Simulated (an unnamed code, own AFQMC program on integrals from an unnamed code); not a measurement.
# SiGeH₂ (triplet): quantum Monte Carlo beside coupled cluster at scale of all distances = 1.000, cc-pVDZ

How near does AFQMC come to the top of the ladder for SiGeH₂ (triplet)?

Method: cc-pVDZ, frozen cores; program: unnamed code, Gaussian basis, and an in-house AFQMC program on its integrals; all values are calculated.

The runs, in order: PBE (unrestricted); r2SCAN (unrestricted); PBE0 (unrestricted); B3LYP (unrestricted); wB97M-V (unrestricted); B2PLYP (unrestricted); CCSD(T) on ROHF; CCSDT(Q) on ROHF; Phaseless AFQMC, single-determinant trial on ROHF; Free-projection AFQMC, CISD trial on ROHF; CCSD(T) on UHF; CCSDT(Q) on UHF; Phaseless AFQMC, CISD trial on UHF; Phaseless AFQMC, single-determinant trial on UHF; Free-projection AFQMC, CISD trial on UHF.

1 further run of the same task is left out (it didn't finish). Runs told in other sessions of the task aren't counted.

### Step 1. The geometry

The geometry derives from a PBE0/def2-TZVP stationary point (not a proven minimum). All distances are scaled together. No spin-orbit coupling is included. The filled d shell of Ge may be among the frozen orbitals whatever the setting's name suggests.

4 atoms, charge 0, spin multiplicity 3.

Atoms are counted from 1 here; the program's logs count them from 0.

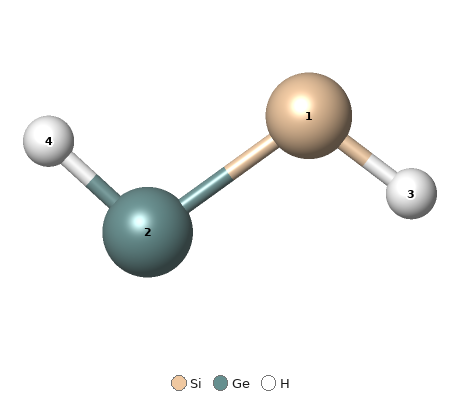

The geometry (silicon light orange, germanium teal, hydrogen white); atoms are numbered from 1 in the order of the file.

### Step 2. PBE (unrestricted)

The input, in.yaml:

```yaml
crystal:
  periodic: [false, false, false]
  atoms:
    - {symbol: Si, position_ang: [0.000000, -0.139453, 1.671406]}
    - {symbol: Ge, position_ang: [0.000000, 0.056604, -0.661833]}
    - {symbol: H, position_ang: [0.000000, 1.267918, 2.228287]}
    - {symbol: H, position_ang: [0.000000, -1.461483, -1.103914]}
basis:
  gaussian: {orbitals: cc-pVDZ}
magnetization: {spin_polarized: true, initial_magnetization: 2}
hamiltonian: {xc: {name: PBE}}
output: {orbitals: {seedname: orbitals}}
```

On the command line:

```bash
$ dft run in.yaml --threads 1 --pin off --events-out ev --progress --plain --max-ram 1382MiB
```

The program printed:

```text
Functional definition: PBE
  name "PBE"
  cite "Perdew, Burke & Ernzerhof, Phys. Rev. Lett. 77, 3865 (1996) doi:10.1103/PhysRevLett.77.3865"
  parent pbe
  parameter kappa = 0.804
  parameter beta = 0.06672455060314922
  exchange = pbe_x(kappa = kappa, mu = beta*pi^2/3)
  correlation = pbe_c(beta = beta)
599 factors; integrals over basis functions are off by at most 1.2e-3 eV
mean field evaluation 1: about -64411.4998 eV, gradient 8.7e0 eV
mean field evaluation 2: about -64411.7034 eV, gradient 6.9e0 eV
mean field evaluation 4: about -64412.1641 eV, gradient 6.9e-1 eV
mean field evaluation 8: about -64412.1652 eV, gradient 1.6e-2 eV
mean field evaluation 16: about -64410.2664 eV, gradient 3.6e0 eV
mean field -64412.16520460 eV, -2367.1034111353 hartree, gradient 4.5e-5 eV, S^2 2.004105; 0 other end points of the search recorded, 0 dependent functions left out
reference -64412.16523639 eV, -2367.1034123037 hartree; 25, 23 occupied and 30, 32 virtual orbitals, 599 factors
Total energy: -64412.16523639 eV, -2367.1034123037 hartree
```

Wall time 0.9 s (1 thread of AMD EPYC 9R45 (Zen 5), shared host).

From the report: ⟨S²⟩ of the determinant 2.004 (pure triplet: 2.00).

### Step 3. r2SCAN (unrestricted)

Edit in.yaml of step 2 so:

```diff
@@ -10,3 +10,2 @@
 magnetization: {spin_polarized: true, initial_magnetization: 2}
-hamiltonian: {xc: {name: PBE}}
-output: {orbitals: {seedname: orbitals}}
+hamiltonian: {xc: {name: r2SCAN}}
```

Launched as before.

The program printed:

```text
Functional definition: r2SCAN
  name "r2SCAN"
  cite "Furness, Kaplan, Ning, Perdew & Sun, J. Phys. Chem. Lett. 11, 8208 (2020) doi:10.1021/acs.jpclett.0c02405"
  cite "Furness, Kaplan, Ning, Perdew & Sun, J. Phys. Chem. Lett. 11, 9248 (2020) doi:10.1021/acs.jpclett.0c03077"
  parent r2scan
  parameter k0 = 0.174
  parameter k1 = 0.065
  parameter a1 = 4.9479
  exchange = r2scan_x(k0 = k0, k1 = k1, a1 = a1)
  correlation = r2scan_c
599 factors; integrals over basis functions are off by at most 1.2e-3 eV
mean field evaluation 1: about -64423.2420 eV, gradient 6.9e0 eV
mean field evaluation 2: about -64423.5672 eV, gradient 3.6e0 eV
mean field evaluation 4: about -64423.6755 eV, gradient 1.1e0 eV
mean field evaluation 8: about -64423.6872 eV, gradient 2.1e-2 eV
mean field evaluation 16: about -64423.6872 eV, gradient 1.2e-4 eV
mean field -64423.68717606 eV, -2367.5268357768 hartree, gradient 1.2e-5 eV, S^2 2.010784; 1 other end points of the search recorded, 0 dependent functions left out
reference -64423.68718641 eV, -2367.5268361572 hartree; 25, 23 occupied and 30, 32 virtual orbitals, 599 factors
Total energy: -64423.68718641 eV, -2367.5268361572 hartree
```

Wall time 2 s (1 thread of AMD EPYC 9R45 (Zen 5), shared host).

From the report: ⟨S²⟩ of the determinant 2.011 (pure triplet: 2.00).

### Step 4. PBE0 (unrestricted)

Edit in.yaml of step 3 so:

```diff
@@ -10,2 +10,3 @@
 magnetization: {spin_polarized: true, initial_magnetization: 2}
-hamiltonian: {xc: {name: r2SCAN}}
+hamiltonian: {xc: {name: PBE0}}
+output: {orbitals: {seedname: orbitals}}
```

Same command.

The program printed:

```text
Functional definition: PBE0
  name "PBE0"
  cite "Adamo & Barone, J. Chem. Phys. 110, 6158 (1999) doi:10.1063/1.478522"
  cite "Perdew, Burke & Ernzerhof, Phys. Rev. Lett. 77, 3865 (1996) doi:10.1103/PhysRevLett.77.3865"
  parent pbe
  parameter a = 0.25
  parameter kappa = 0.804
  parameter beta = 0.06672455060314922
  exchange = (1 - a)*pbe_x(kappa = kappa, mu = beta*pi^2/3) + a*exact_x
  correlation = pbe_c(beta = beta)
599 factors; integrals over basis functions are off by at most 1.2e-3 eV
mean field evaluation 1: about -64413.9654 eV, gradient 5.8e0 eV
mean field evaluation 2: about -64414.2063 eV, gradient 2.8e0 eV
mean field evaluation 4: about -64414.2816 eV, gradient 4.0e-1 eV
mean field evaluation 8: about -64414.3039 eV, gradient 3.6e-2 eV
mean field evaluation 16: about -64414.3040 eV, gradient 8.4e-4 eV
mean field -64414.30399939 eV, -2367.1820103940 hartree, gradient 8.6e-6 eV, S^2 2.009259; 3 other end points of the search recorded, 0 dependent functions left out
reference -64414.30402326 eV, -2367.1820112714 hartree; 25, 23 occupied and 30, 32 virtual orbitals, 599 factors
Total energy: -64414.30402326 eV, -2367.1820112714 hartree
```

Run time: 1.5 s. Hardware: 1 thread of AMD EPYC 9R45 (Zen 5), shared host.

From the report: ⟨S²⟩ of the determinant 2.009 (pure triplet: 2.00).

### Step 5. B3LYP (unrestricted)

Edit in.yaml of step 4 so:

```diff
@@ -10,3 +10,2 @@
 magnetization: {spin_polarized: true, initial_magnetization: 2}
-hamiltonian: {xc: {name: PBE0}}
-output: {orbitals: {seedname: orbitals}}
+hamiltonian: {xc: {name: B3LYP}}
```

Same command.

The program printed (excerpt; [...] marks lines left out):

```text
Functional definition: B3LYP
  name "B3LYP"
  cite "Stephens, Devlin, Chabalowski & Frisch, J. Phys. Chem. 98, 11623 (1994) doi:10.1021/j100096a001"
  cite "Becke, Phys. Rev. A 38, 3098 (1988) doi:10.1103/PhysRevA.38.3098"
  cite "Lee, Yang & Parr, Phys. Rev. B 37, 785 (1988) doi:10.1103/PhysRevB.37.785"
  cite "Vosko, Wilk & Nusair, Can. J. Phys. 58, 1200 (1980) doi:10.1139/p80-159"
[...]
599 factors; integrals over basis functions are off by at most 1.2e-3 eV
[...]
mean field -64426.64043486 eV, -2367.6353660357 hartree, gradient 6.5e-5 eV, S^2 2.005838; 1 other end points of the search recorded, 0 dependent functions left out
reference -64426.64064673 eV, -2367.6353738217 hartree; 25, 23 occupied and 30, 32 virtual orbitals, 599 factors
Total energy: -64426.64064673 eV, -2367.6353738217 hartree
```

Wall time 1.3 s (1 thread of AMD EPYC 9R45 (Zen 5), shared host).

From the report: ⟨S²⟩ of the determinant 2.006 (pure triplet: 2.00).

### Step 6. wB97M-V (unrestricted)

Edit in.yaml of step 5 so:

```diff
@@ -10,2 +10,3 @@
 magnetization: {spin_polarized: true, initial_magnetization: 2}
-hamiltonian: {xc: {name: B3LYP}}
+hamiltonian: {xc: {name: wB97M-V}}
+output: {orbitals: {seedname: orbitals}}
```

Same command.

The program printed (excerpt; [...] marks lines left out):

```text
Functional definition: wB97M-V
  name "wB97M-V"
  cite "Mardirossian & Head-Gordon, J. Chem. Phys. 144, 214110 (2016) doi:10.1063/1.4952647"
  cite "Becke, J. Chem. Phys. 107, 8554 (1997) doi:10.1063/1.475007"
  cite "Vydrov & Van Voorhis, J. Chem. Phys. 133, 244103 (2010) doi:10.1063/1.3521275"
  # Of w^i u^j: cxij and so on, Table III.
[...]
  gx(w, u) = 1 - cx + cx01*u + cx10*w
  gss(w, u) = css00 + css04*u^4 + css10*w + css20*w^2 + css43*w^4*u^3
  gos(w, u) = cos00 + cos10*w + (cos20 + cos21*u)*w^2 + (cos60 + cos61*u)*w^6
[...]
      + integral(e_c_pw_mod_opposite_spin*gos(b97_w_opposite, b97_u_opposite)) + vv10(b, c)
599 factors; integrals over basis functions are off by at most 1.2e-3 eV
183 factors; integrals over basis functions are off by at most 8.2e-6 eV
[...]
mean field -64420.77484096 eV, -2367.4198094357 hartree, gradient 6.6e-5 eV, S^2 2.009349; 3 other end points of the search recorded, 0 dependent functions left out
reference -64420.77487418 eV, -2367.4198106566 hartree; 25, 23 occupied and 30, 32 virtual orbitals, 599 factors
Total energy: -64420.77487418 eV, -2367.4198106566 hartree
```

Run time: 4.8 s. Hardware: 1 thread of AMD EPYC 9R45 (Zen 5), shared host; peak memory 0.25 GiB.

From the report: ⟨S²⟩ of the determinant 2.009 (pure triplet: 2.00).

### Step 7. B2PLYP (unrestricted)

Edit in.yaml of step 6 so:

```diff
@@ -10,3 +10,3 @@
 magnetization: {spin_polarized: true, initial_magnetization: 2}
-hamiltonian: {xc: {name: wB97M-V}}
-output: {orbitals: {seedname: orbitals}}
+hamiltonian: {xc: {name: B2PLYP}}
+correlation: {electrons: outside_noble_gas}
```

Same command.

The program printed (excerpt; [...] marks lines left out):

```text
Functional definition: B2PLYP
  name "B2PLYP"
  cite "Grimme, J. Chem. Phys. 124, 034108 (2006) doi:10.1063/1.2148954"
  cite "Becke, Phys. Rev. A 38, 3098 (1988) doi:10.1103/PhysRevA.38.3098"
  cite "Lee, Yang & Parr, Phys. Rev. B 37, 785 (1988) doi:10.1103/PhysRevB.37.785"
[...]
599 factors; integrals over basis functions are off by at most 1.2e-3 eV
[...]
mean field -64408.36007028 eV, -2366.9635750284 hartree, gradient 3.3e-6 eV, S^2 2.016565; 4 other end points of the search recorded, 0 dependent functions left out
19 core orbitals not correlated: weight in the atoms' cores, before any rotation towards them, 0.999 or more for the frozen orbitals, at most 0.000 for the correlated occupied ones
reference -64408.36020482 eV, -2366.9635799726 hartree; 6, 4 occupied and 30, 32 virtual orbitals, 599 factors
second order -5.37582387 eV of doubles, -0.00000000 eV of singles
Total energy: -64409.81167726 eV, -2367.0169206010 hartree
```

Wall time 1.9 s (1 thread of AMD EPYC 9R45 (Zen 5), shared host).

From the report: ⟨S²⟩ of the determinant 2.017 (pure triplet: 2.00).

### Step 8. CCSD(T) on ROHF

Edit in.yaml of step 7 so:

```diff
@@ -9,4 +9,3 @@
   gaussian: {orbitals: cc-pVDZ}
-magnetization: {spin_polarized: true, initial_magnetization: 2}
-hamiltonian: {xc: {name: B2PLYP}}
-correlation: {electrons: outside_noble_gas}
+magnetization: {spin_polarized: false, initial_magnetization: 2}
+correlation: {method: ccsd_t, electrons: outside_noble_gas, hamiltonian_folder: ham}
```

Launched as before.

The program printed (excerpt; [...] marks lines left out):

```text
Functional definition: HF
  name "HF"
  cite "Fock, Z. Phys. 61, 126 (1930) doi:10.1007/BF01340294"
  parent pbe
[...]
599 factors; integrals over basis functions are off by at most 1.2e-3 eV
[...]
mean field -64364.17628984 eV, -2365.3398510459 hartree, gradient 2.3e-6 eV, S^2 2.000000; 11 other end points of the search recorded, 0 dependent functions left out
[...]
determinant -64364.17628984 eV, -2365.3398510459 hartree, with singles and doubles -64369.42270108 eV, -2365.5326531029 hartree
determinant -64362.35983214 eV, -2365.2730974567 hartree, with singles and doubles -64367.75796672 eV, -2365.4714752434 hartree
determinant -64362.18829602 eV, -2365.2667936206 hartree, with singles and doubles -64367.63236809 eV, -2365.4668595789 hartree
determinant -64361.08723600 eV, -2365.2263304113 hartree, with singles and doubles -64366.91426889 eV, -2365.4404699203 hartree
determinant -64361.07823999 eV, -2365.2259998141 hartree, with singles and doubles -64367.02790456 eV, -2365.4446459541 hartree
19 core orbitals not correlated: weight in the atoms' cores, before any rotation towards them, 0.999 or more for the frozen orbitals, at most 0.000 for the correlated occupied ones
reference -64364.17628984 eV, -2365.3398510459 hartree; 6, 4 occupied and 30, 32 virtual orbitals, 599 factors
second order -4.09441893 eV of doubles, -0.05917257 eV of singles
cycle   1  -5.24680520 eV  change   -3.9e-4 eV  update   3.3e-3
[...]
cycle   9  -5.25108161 eV  change   -4.5e-6 eV  update   7.0e-6
perturbative correction -0.21357581 eV, -0.0078487662 hartree
Total energy: -64369.64094725 eV, -2365.5406735019 hartree
```

Wall time 9 s (1 thread of AMD EPYC 9R45 (Zen 5), shared host).

From the report: correlation -5.4647 eV; T1 0.060; largest double amplitude 0.14.

This run also writes the integrals to the folder ham.

### Step 9. CCSDT(Q) on ROHF

Edit in.yaml of step 8 so:

```diff
@@ -10,2 +10,2 @@
 magnetization: {spin_polarized: false, initial_magnetization: 2}
-correlation: {method: ccsd_t, electrons: outside_noble_gas, hamiltonian_folder: ham}
+correlation: {method: ccsdt_q, electrons: outside_noble_gas}
```

The command is unchanged.

The program printed (excerpt; [...] marks lines left out):

```text
Functional definition: HF
  name "HF"
  cite "Fock, Z. Phys. 61, 126 (1930) doi:10.1007/BF01340294"
  parent pbe
[...]
1089 factors; integrals over basis functions are off by at most 1.9e-7 eV
[...]
mean field -64364.17637735 eV, -2365.3398542620 hartree, gradient 5.7e-6 eV, S^2 2.000000; 11 other end points of the search recorded, 0 dependent functions left out
[...]
determinant -64364.17637735 eV, -2365.3398542620 hartree, with singles and doubles -64369.42278996 eV, -2365.5326563692 hartree
determinant -64362.35990858 eV, -2365.2731002660 hartree, with singles and doubles -64367.75804251 eV, -2365.4714780287 hartree
determinant -64362.18838915 eV, -2365.2667970431 hartree, with singles and doubles -64367.63245987 eV, -2365.4668629518 hartree
determinant -64361.08732010 eV, -2365.2263335017 hartree, with singles and doubles -64366.91435592 eV, -2365.4404731185 hartree
determinant -64361.07832167 eV, -2365.2260028157 hartree, with singles and doubles -64367.02792832 eV, -2365.4446468271 hartree
19 core orbitals not correlated: weight in the atoms' cores, before any rotation towards them, 0.999 or more for the frozen orbitals, at most 0.000 for the correlated occupied ones
reference -64364.17637735 eV, -2365.3398542620 hartree; 6, 4 occupied and 30, 32 virtual orbitals, 1089 factors
second order -4.09444451 eV of doubles, -0.05917247 eV of singles
cycle   1  -4.84052790 eV  change   -6.9e-1 eV  update   9.8e-2
[...]
cycle  19  -5.52170295 eV  change   -2.3e-7 eV  update   5.1e-7
perturbative correction -0.01532708 eV, -0.0005632597 hartree
Total energy: -64369.71340738 eV, -2365.5433363624 hartree
```

Run time: 22 s. Hardware: 1 thread of AMD EPYC 9R45 (Zen 5), shared host; peak memory 0.38 GiB.

From the report: correlation -5.5370 eV; T1 0.070; largest double amplitude 0.18.

### Step 10. Phaseless AFQMC, single-determinant trial on ROHF

It reads the integrals that the CCSD(T) run on this determinant wrote.

On the command line:

```bash
$ afqmc ham --method phaseless --trial hf --walkers 120 --populations 1 --least-time 40 --time-step 0.005 --steps-per-block 20 --equilibration-blocks 112 --max-blocks 600 --target-error 0.00114 --factor-cut 1e-05 --start spin_pure --seed 879 --taylor-order 6
```

The program printed:

```text
orbitals 36  electrons 6 4  factors 283 of 599
reference energy -2365.33985105 Eh
CCSD correlation -0.19297374 Eh in 13 cycles, weight of the determinant in the CISD state 0.7979
energy of the start -2365.339853 Eh
 block  time / (1/Eh)  mean weight  energy / Eh
     1     0.100  1.0000  -2365.366575
     2     0.200  1.0008  -2365.387989
     3     0.300  1.0007  -2365.404760
     4     0.400  1.0011  -2365.421576
     5     0.500  1.0020  -2365.438850
     6     0.600  1.0008  -2365.448618
     7     0.700  1.0020  -2365.461043
     8     0.800  0.9986  -2365.464996
     9     0.900  0.9997  -2365.472641
    10     1.000  1.0008  -2365.473305
    18     1.800  1.0005  -2365.517105
    35     3.500  0.9999  -2365.534896
    52     5.200  1.0001  -2365.526331
    69     6.900  1.0000  -2365.545414
    86     8.600  0.9999  -2365.558165
   103    10.300  0.9993  -2365.524980
   120    12.000  0.9990  -2365.527187
   137    13.700  1.0012  -2365.524822
   154    15.400  1.0014  -2365.545672
   171    17.100  0.9999  -2365.536994
   188    18.800  1.0003  -2365.532222
   205    20.500  1.0003  -2365.567112
   222    22.200  1.0003  -2365.540228
   239    23.900  0.9999  -2365.526061
   256    25.600  0.9944  -2365.544479
   273    27.300  1.0004  -2365.538466
   290    29.000  0.9986  -2365.538364
   307    30.700  1.0011  -2365.536109
   324    32.400  1.0000  -2365.566205
   341    34.100  1.0004  -2365.539050
   358    35.800  0.9994  -2365.530016
   375    37.500  0.9998  -2365.548532
   392    39.200  0.9991  -2365.539538
   409    40.900  1.0006  -2365.558218
   426    42.600  1.0001  -2365.543094
   443    44.300  1.0014  -2365.537460
   460    46.000  1.0011  -2365.538001
   477    47.700  1.0008  -2365.542790
   494    49.400  0.9987  -2365.525052
   511    51.100  1.0003  -2365.528483
   528    52.800  0.9991  -2365.517056
   545    54.500  0.9994  -2365.533112
   562    56.200  1.0001  -2365.538230
   579    57.900  0.9982  -2365.541473
   596    59.600  1.0001  -2365.551220
   613    61.300  1.0009  -2365.574276
   630    63.000  0.9997  -2365.533355
   647    64.700  0.9999  -2365.543910
   664    66.400  0.9994  -2365.538512
   681    68.100  1.0007  -2365.533514
   698    69.800  0.9985  -2365.530225
blocks merged  error / Eh  count
     1  0.000525  600
     2  0.000715  300
     4  0.000972  150
     8  0.001250  75
    16  0.001518  37
    32  0.001744  18
    64  0.002000  9
energy -2365.539984 +/- 0.001744 Eh
```

Energy -64369.6222 ± 0.0474 eV. Caveats: constraint bias not in the error; error above the target.

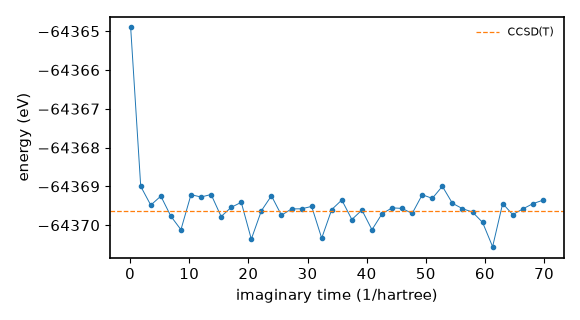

Block energies along the walk.

### Step 11. Free-projection AFQMC, CISD trial on ROHF

It reads the integrals that the CCSD(T) run on this determinant wrote.

On the command line:

```bash
$ afqmc ham --method free --trial cisd --walkers 60 --time-step 0.03 --max-blocks 80 --target-error 0.00038 --factor-cut 1e-05 --seed 2659 --times 0,0.21,0.42,0.81,1.2,1.8,2.4,3 --taylor-order 8
```

The program printed:

```text
orbitals 36  electrons 6 4  factors 283 of 599
reference energy -2365.33985105 Eh
CCSD correlation -0.19297374 Eh in 13 cycles, weight of the determinant in the CISD state 0.7979
repeat  energy at the last time / Eh  error
    10  -2365.539231  0.000601
    20  -2365.541432  0.000982
    30  -2365.541185  0.000747
    40  -2365.541573  0.000644
    50  -2365.541866  0.000557
    60  -2365.541670  0.000503
    70  -2365.541560  0.000479
    80  -2365.541651  0.000439
time / (1/Eh)  energy / Eh  error  mean overlap
  0.00  -2365.532931  0.000181  1.2539
  0.21  -2365.535807  0.000183  1.2544
  0.42  -2365.537759  0.000201  1.2485
  0.81  -2365.539803  0.000250  1.2469
  1.20  -2365.541090  0.000239  1.2446
  1.80  -2365.541838  0.000350  1.2532
  2.40  -2365.541962  0.000382  1.2650
  3.00  -2365.541651  0.000439  1.3059
energy -2365.541651 +/- 0.000439 Eh
```

Energy -64369.6675 ± 0.0120 eV. Caveats: remainder of the start not in the error.

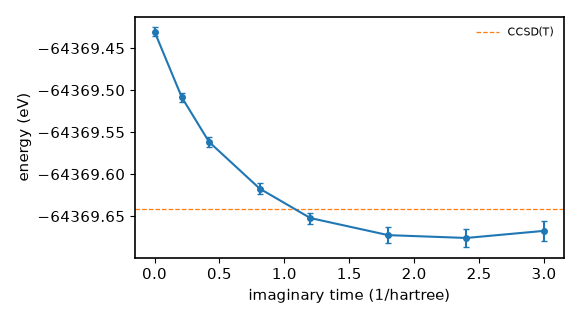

Energy against projection time, with error bars.

### Step 12. CCSD(T) on UHF

Edit in.yaml of step 9 so:

```diff
@@ -9,3 +9,3 @@
   gaussian: {orbitals: cc-pVDZ}
-magnetization: {spin_polarized: false, initial_magnetization: 2}
-correlation: {method: ccsdt_q, electrons: outside_noble_gas}
+magnetization: {spin_polarized: true, initial_magnetization: 2}
+correlation: {method: ccsd_t, electrons: outside_noble_gas, hamiltonian_folder: ham}
```

On the command line:

```bash
$ dft run in.yaml --threads 1 --pin off --events-out ev --progress --plain --max-ram 1382MiB
```

The program printed (excerpt; [...] marks lines left out):

```text
Functional definition: HF
  name "HF"
  cite "Fock, Z. Phys. 61, 126 (1930) doi:10.1007/BF01340294"
  parent pbe
[...]
599 factors; integrals over basis functions are off by at most 1.2e-3 eV
[...]
mean field -64364.31924744 eV, -2365.3451046409 hartree, gradient 2.0e-6 eV, S^2 2.039861; 11 other end points of the search recorded, 0 dependent functions left out
determinant -64364.31924744 eV, -2365.3451046409 hartree, with singles and doubles -64369.44072390 eV, -2365.5333154294 hartree
determinant -64362.83978239 eV, -2365.2907353029 hartree, with singles and doubles -64367.69790523 eV, -2365.4692680244 hartree
determinant -64362.72861388 eV, -2365.2866499358 hartree, with singles and doubles -64367.54303848 eV, -2365.4635767764 hartree
determinant -64362.47803825 eV, -2365.2774414511 hartree, with singles and doubles -64367.76235483 eV, -2365.4716365038 hartree
determinant -64362.40570140 eV, -2365.2747831211 hartree, with singles and doubles -64367.63801291 eV, -2365.4670670222 hartree
determinant -64361.32201887 eV, -2365.2349585227 hartree, with singles and doubles -64366.93148232 eV, -2365.4411025020 hartree
determinant -64361.24074255 eV, -2365.2319716728 hartree, with singles and doubles -64366.95861718 eV, -2365.4420996898 hartree
19 core orbitals not correlated: weight in the atoms' cores, before any rotation towards them, 0.999 or more for the frozen orbitals, at most 0.000 for the correlated occupied ones
reference -64364.31924744 eV, -2365.3451046409 hartree; 6, 4 occupied and 30, 32 virtual orbitals, 599 factors
second order -4.05360577 eV of doubles, -0.00000000 eV of singles
cycle   1  -5.12197456 eV  change   -5.0e-4 eV  update   3.3e-3
[...]
cycle   9  -5.12523062 eV  change    4.6e-6 eV  update   4.1e-6
perturbative correction -0.20515286 eV, -0.0075392286 hartree
Total energy: -64369.64963092 eV, -2365.5409926207 hartree
```

Run time: 3.5 s. Hardware: 1 thread of AMD EPYC 9R45 (Zen 5), shared host.

From the report: ⟨S²⟩ of the determinant 2.040 (pure triplet: 2.00); correlation -5.3304 eV; T1 0.037; largest double amplitude 0.13.

This run also writes the integrals to the folder ham.

[end of part 1 of 2]
